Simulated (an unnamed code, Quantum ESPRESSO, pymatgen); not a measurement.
# CuRh2O4: relaxed cells against the measured structure, part 2 of 2

The experiment: a structure determination of CuRh2O4 (doi:10.1107/S0108270197000486, 1997; from the Crystallography Open Database) gives coordinates of symmetry I4_1/amd and, in the standard setting, a = 6.1756 Å, c = 7.9006 Å, at 295 K. No second independent entry passed a screen for date, conditions and known doubts. An edge of 6.177 Å at 300 K is reported in arxiv:1706.05881. The calculations give a static lattice, without the thermal and zero-point expansion that the measured cell holds, so a cell somewhat smaller than measured can be the better one. Measured, CuRh2O4 is antiferromagnetic below 23.54 K (arxiv:1706.05881), and the spin runs start from parallel moments. How near does each level of theory come, and at what cost?

Plane-wave DFT relaxations.

So far, conv a (Å): step 2 (PBEsol, the base run) 5.99; step 3 (PBEsol+U) 6.01.

### Step 4. LDA

Level of this step: DFT, LDA, plane waves, PAW files of the set soft_1, scalar-relativistic, ferromagnetic start, cell and ions relaxed at zero pressure, no thermal or zero-point expansion; PAW set soft_1 (unnamed code).

LDA binds too strongly as a rule, so it should give a small cell.

Contents of input.yaml:

```yaml
crystal:
  lattice:
    - [-3.0878, 3.0878, 3.9503]
    - [3.0878, -3.0878, 3.9503]
    - [3.0878, 3.0878, -3.9503]
  atoms:
    - { symbol: Cu, position: [0.0, 0.0, 0.0], spin: 0.6 }
    - { symbol: Cu, position: [0.75, 0.25, 0.5], spin: 0.6 }
    - { symbol: Rh, position: [0.875, 0.625, 0.25], spin: 0.6 }
    - { symbol: Rh, position: [0.375, 0.625, 0.25], spin: 0.6 }
    - { symbol: Rh, position: [0.375, 0.625, 0.75], spin: 0.6 }
    - { symbol: Rh, position: [0.375, 0.125, 0.75], spin: 0.6 }
    - { symbol: O, position: [0.5856, 0.3663, 0.2193] }
    - { symbol: O, position: [0.1163, 0.397, 0.2807] }
    - { symbol: O, position: [0.147, 0.3663, 0.7807] }
    - { symbol: O, position: [0.1163, 0.8356, 0.7193] }
    - { symbol: O, position: [0.1644, 0.8837, 0.2807] }
    - { symbol: O, position: [0.6337, 0.4144, 0.7807] }
    - { symbol: O, position: [0.603, 0.8837, 0.7193] }
    - { symbol: O, position: [0.6337, 0.853, 0.2193] }
magnetization:
  spin_polarized: true
kpoints:
  mp_grid: { grid: [6, 6, 6] }
scf:
  occupations: { method: fermi_dirac, width: 0.05 }
hamiltonian:
  xc: lda
  pseudopotentials: { kind: paw, paw: { folder: soft_1 }, xc_functional: pbe }
relax:
  f_tol: 0.01
  max_steps: 60
  cell: { stress_tol: 0.02 }
output:
  forces: true
  stress: true
```

On the command line:

```console
dft run input.yaml --threads 4 --pin off --max-ram 8192MiB --backend cpu --events-out ev --progress --plain --runs-dir out
```

Numbers of over 12 decimals in the logs are rounded to 6 here.

Log:

```text
[...]
Crystal: 14 atoms, lattice volume = 150.657 Å³
Basis set: ecut = 420 eV, 2941 PW (Γ)
Bands: 95, of which v1, the nominal top of the filled ones, is band 77 counted from 1 (76 counted from 0)
Symmetry: 16 space group operations
[...]
k-points: 30 of 216
[...]
Starting moments: Σ|m| = 3.6 μB on 6 of 14 sites
[...]
- { symbol: O, position: [0.135267, 0.406239, 0.270972] }
    - { symbol: O, position: [0.156239, 0.385267, 0.770972] }
    - { symbol: O, position: [0.135267, 0.864294, 0.729028] }
    - { symbol: O, position: [0.135706, 0.864733, 0.270972] }
    - { symbol: O, position: [0.614733, 0.385706, 0.770972] }
    - { symbol: O, position: [0.593761, 0.864733, 0.729028] }
    - { symbol: O, position: [0.614733, 0.843761, 0.229028] }
[key lines of the parts left out:]
SCF converged after 8 iterations
Magnetization: -0.0001 μB (77.0000 up, 77.0000 down)
Free energy (F): -42658.188639 eV
Fermi energy:    13.332663 eV
P = ⅓ Tr σ = -0.0053 GPa (-0.053 kbar)
```

Elapsed: 4.8 min, on 4 threads of Arm Neoverse V1, shared host; peak memory 1 GiB.

Conventional cell: a = 5.9255 Å (-4.05 %), c = 8.3719 Å (+5.97 %); volume 10.498 Å³ an atom; the starting moments died out.

LDA: volume error -2.4 %, against +0.8 % for PBEsol; the edges move by 1.11 % at most. The moment changes too, from 1.10 to 0.00 μB, and moment and volume are coupled.

### Step 5. PBEsol, varied settings

The next run changes the settings shown in the input. The cutoff is 250 eV.

Changes to input.yaml since step 4:

```diff
@@ -27,3 +27,3 @@
 hamiltonian:
-  xc: lda
+  xc: pbesol
   pseudopotentials: { kind: paw, paw: { folder: soft_1 }, xc_functional: pbe }
@@ -36 +36,3 @@
   stress: true
+basis:
+  ecutwfc: "250 eV"
```

Log:

```text
Warning: basis.ecutwfc = 250 eV is below the records' recommended 420 eV, and the density's cutoff is lower with it unless basis.ecutrho_ratio is high enough to keep the records' density cutoff: compare with a run at a higher cutoff
The last accepted step is kept in <dir> (removed where the run ends without a failure and the disk answers)
Engine: dft, aarch64-unknown-linux-gnu
Pseudopotentials: kind: paw
Pseudopotential: Cu, paw, valence charge 19, recommended cutoff 420 eV (normal), soft_1/Cu.paw
Pseudopotential: Rh, paw, valence charge 17, recommended cutoff 420 eV (normal), soft_1/Rh.paw
Pseudopotential: O, paw, valence charge 6, recommended cutoff 420 eV (normal), soft_1/O.paw
Functional definition: PBEsol
  exchange = pbesol_x
  correlation = pbesol_c
Crystal: 14 atoms, lattice volume = 150.657 Å³
Basis set: ecut = 250 eV, 1363 PW (Γ), exchange–correlation on 64×64×64 points (8 copies of the dense FFT grid, shifted against one another)
Bands: 95, of which v1, the nominal top of the filled ones, is band 77 counted from 1 (76 counted from 0)
Symmetry: 16 space group operations
Space group: I41/amd (ITA 141), of the structure as read, at distance tolerance 5.3e-5 Å
Magnetic group: BNS 141.551 (UNI 1211), of the structure as read, at distance tolerance 5.3e-5 Å
k-points: 30 of 216
Non-local potential: Cu, projectors of the file, l = 0: 3, l = 1: 2, l = 2: 3, l = 3: 1
Non-local potential: Rh, projectors of the file, l = 0: 3, l = 1: 2, l = 2: 2, l = 3: 1
Non-local potential: O, projectors of the file, l = 0: 2, l = 1: 2, l = 2: 1
PAW form: soft (Blöchl's): semilocal exchange-correlation on the pseudo side does not see the compensation charge
PAW frozen core: Cu, regenerated for the run's functional, and the local potential with it (the file was generated under x = pbe(κ = 0.804, μ = 0.219515), c = pbe(β = 0.066725))
PAW frozen core: Rh, regenerated for the run's functional, and the local potential with it (the file was generated under x = pbe(κ = 0.804, μ = 0.219515), c = pbe(β = 0.066725))
PAW frozen core: O, regenerated for the run's functional, and the local potential with it (the file was generated under x = pbe(κ = 0.804, μ = 0.219515), c = pbe(β = 0.066725))
PAW one-centre angular grid: Cu, 590 points (default); XC on 64 Gauss nodes
PAW one-centre angular grid: Rh, 590 points (default); XC on 64 Gauss nodes
PAW one-centre angular grid: O, 110 points (default); XC on 64 Gauss nodes
Initial density: superposition of atomic densities (chi_scale 0.1, normalization cell, long waves kept (reshape's long-wave potential 0.06 eV rms))
Starting moments: Σ|m| = 3.6 μB on 6 of 14 sites
Initial wavefunctions: pseudopotential atomic-orbital guess
[...]
Fermi energy:    13.212694 eV
--- Per-component energies (eV) ---
  E_band       = -1636.559980
  E_kinetic    = 4084.501502
  E_local      = -20691.134701  (includes V_loc(G=0)·N_el)
  E_nonlocal   = 3401.292892
  E_hartree    = 8274.097204
  E_xc         = -1514.655690
  E_vxc        = -1926.475587  (∫ρ·V_xc dr)
  E_paw        = -18994.208836  (= ΣΔE_a)
  E_vpaw       = -3052.928242  (= ΣTr[D̂ρ^β])
  E_aug_tail   = -0.010133  (compensation charges beyond the density's cutoff)
  E_ewald      = -17552.107941
  E_core_change = 1.799511  (= ΣΔE_core)
  E_smearing   = -0.135712  (= −TS)
  E_closure    = 0.000000  (closes the sum)
  Σ components = -42990.561905   (vs F -42990.561905, Δ=0.00e0)
--- Forces (eV/Å), atoms counted from 1 ---
  atom   1  Cu    -0.00000000    -0.00000000    -0.00000000
  atom   2  Cu    -0.00000000    -0.00000000     0.00000000
  atom   3  Rh     0.00000000    -0.00000000    -0.00000000
  atom   4  Rh    -0.00000000    -0.00000000     0.00000000
  atom   5  Rh     0.00000000    -0.00000000     0.00000000
  atom   6  Rh     0.00000000    -0.00000000    -0.00000000
  atom   7  O     -0.00000000    -0.00970312    -0.00686246
  atom   8  O      0.00970312    -0.00000000    -0.00686246
  atom   9  O     -0.00000000     0.00970312    -0.00686246
  atom  10  O     -0.00970312     0.00000000    -0.00686246
  atom  11  O      0.00000000     0.00970312     0.00686246
  atom  12  O      0.00970312    -0.00000000     0.00686246
  atom  13  O      0.00000000    -0.00970312     0.00686246
  atom  14  O     -0.00970312    -0.00000000     0.00686246
  max |Σ_I F_I| component: 1.39e-17 eV/Å
--- Stress (GPa, compression-positive) ---
       -0.360641       0.000000       0.000000
        0.000000      -0.360641       0.000000
        0.000000       0.000000       1.003605
  P = ⅓ Tr σ = 0.0941 GPa (0.941 kbar)
End of that report.
this run last wrote the structure of step 60 to <dir>
Error: variable-cell relaxation did not converge after 60 `relax_step` rows, as none of its last 16 fresh-basis SCF(s) at a relaxed cell met both thresholds with a finite energy. The last misses `relax.cell.stress_tol`: largest allowed force component 9.70e-3 eV/Å (`relax.f_tol` 1.00e-2 eV/Å), stress off the target on the free part of the cell 1.00e0 GPa (`relax.cell.stress_tol` 2.00e-2 GPa), F+E_penalty+E_count -429 [...]
  cell:  # Å, volume = 149.0727 Å³
    - [-2.998827, 2.998827, 4.144148]
    - [2.998827, -2.998827, 4.144148]
    - [2.998827, 2.998827, -4.144148]
  atoms:
    - { symbol: Cu, position: [1.470855391332192e-19, 0, -1.4961978443352708e-19] }
    - { symbol: Cu, position: [0.75, 0.250000, 0.500000] }
    - { symbol: Rh, position: [0.875, 0.625, 0.250000] }
    - { symbol: Rh, position: [0.375, 0.625, 0.250000] }
    - { symbol: Rh, position: [0.375, 0.625, 0.75] }
    - { symbol: Rh, position: [0.375, 0.125, 0.75] }
    - { symbol: O, position: [0.606377, 0.383840, 0.222537] }
    - { symbol: O, position: [0.133840, 0.411303, 0.277463] }
    - { symbol: O, position: [0.161303, 0.383840, 0.777463] }
    - { symbol: O, position: [0.133840, 0.856377, 0.722537] }
    - { symbol: O, position: [0.143623, 0.866160, 0.277463] }
    - { symbol: O, position: [0.616160, 0.393623, 0.777463] }
    - { symbol: O, position: [0.588697, 0.866160, 0.722537] }
    - { symbol: O, position: [0.616160, 0.838697, 0.222537] }
[key lines of the parts left out:]
Magnetization: -0.0001 μB (77.0000 up, 77.0000 down)
Free energy (F): -42990.561905 eV
```

Wall time 9.4 min (4 threads); peak memory 0.7 GiB.

The run stopped without converging, so none of its numbers is a property of the system.

The program's message: “Error: variable-cell relaxation did not converge after 60 `relax_step` rows, as none of its last 16 fresh-basis SCF(s) at a relaxed cell met both thresholds with a finite energy. The last misses `rela …”

### Step 6. Side by side

```
               run  Δa (%)  Δc (%)     c/a  ΔV (%)  largest atom shift from the start (Å)  wall time
            PBEsol   -3.03   +7.16  1.4138    +0.8                                  0.174    5.3 min
PBEsol+U (Cu 4 eV)   -2.64   +7.57  1.4135    +2.0                                  0.186    5.6 min
               LDA   -4.05   +5.97  1.4129    -2.4                                  0.169    4.8 min
```

The measured c/a is 1.2793. Shifts are changes of fractional coordinates times the final cell. The unnamed code times are on 4 threads of Arm Neoverse V1, shared host.

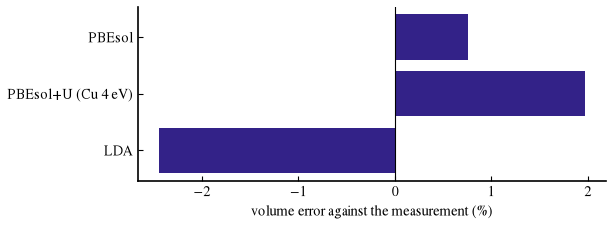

Volume error of each run; bars to the left are cells smaller than measured.

### Step 7. What came out

| Quantity | Value |
| --- | --- |
| measured volume | 10.761 Å³ an atom |
| range over the levels shown, base settings | -2.4 to +2.0 % |
| a, PBEsol | 5.9883 Å (measured 6.1756 Å) |
| c, PBEsol | 8.4661 Å (measured 7.9006 Å) |

In words: Among the levels shown here at base settings, nearest the measured volume is PBEsol (+0.8 %) and furthest LDA (-2.4 %). Thermal and zero-point motion add to the measured volume, from a few tenths of a percent in stiff or open networks to a few percent in soft salts, soft metals and crystals of the lightest elements, and a static lattice lacks it, so the fair target lies somewhat below the measured value, by an amount that wasn't calculated. The order among levels that lie close together is therefore not settled, and convergence was looked at for the base level at most. PBEsol adds 3.2 points of volume to LDA, and the two bracket it. The error isn't isotropic: the best volume hides -3.0 % on a and +7.2 % on c. The U moves the volume by +1.2 points, the total moment from 1.10 to 0.00 μB and the absolute one from 1.12 to 0.00 μB; what a given U does depends on the projectors. Measured, CuRh2O4 is antiferromagnetic below 23.54 K (arxiv:1706.05881), so the room-temperature cell is that of the paramagnetic state. The ferromagnetic start is therefore the wrong order, and the errors mix the functional with it. No denser mesh or higher cutoff was run at the base level, so convergence in that isn't shown. All levels shown miss the measured ratio of the axes to the same side. That can come from the entry (sample, temperature, coordinates) or from the electronic state as well as from the functionals, and the runs don't tell which. The base run ends metallic, which semilocal functionals often give for oxides and halides that have a gap; the true state of CuRh2O4 wasn't checked here. Every level moves an atom by 0.17 Å or more, which can come from the entry's coordinates or from the change of the cell. Among the unnamed-code levels shown, wall times run from 4.8 min (LDA) to 5.6 min (PBEsol+U (Cu 4 eV)); they depend on the number of relaxation steps and on a shared host as well as on the functional. The series held 2 more runs that this account leaves out, of which 1 didn't finish. A further level at base settings is among them, so «nearest», «furthest» and the ranges hold for the levels shown alone.

[Logs are printed without paths, hosts, clocks, repeated set-up lines and the standing remarks that a program may print on its own settings, such as how far it seeks lower states.]

[Hosts, paths, dates, database ids (printed as entryN), source tags and the programs' standing remarks are cut or masked in the printed files.]

[Quantum ESPRESSO's closing line is left out.]

[This study's Quantum ESPRESSO runs used version 7.5.]
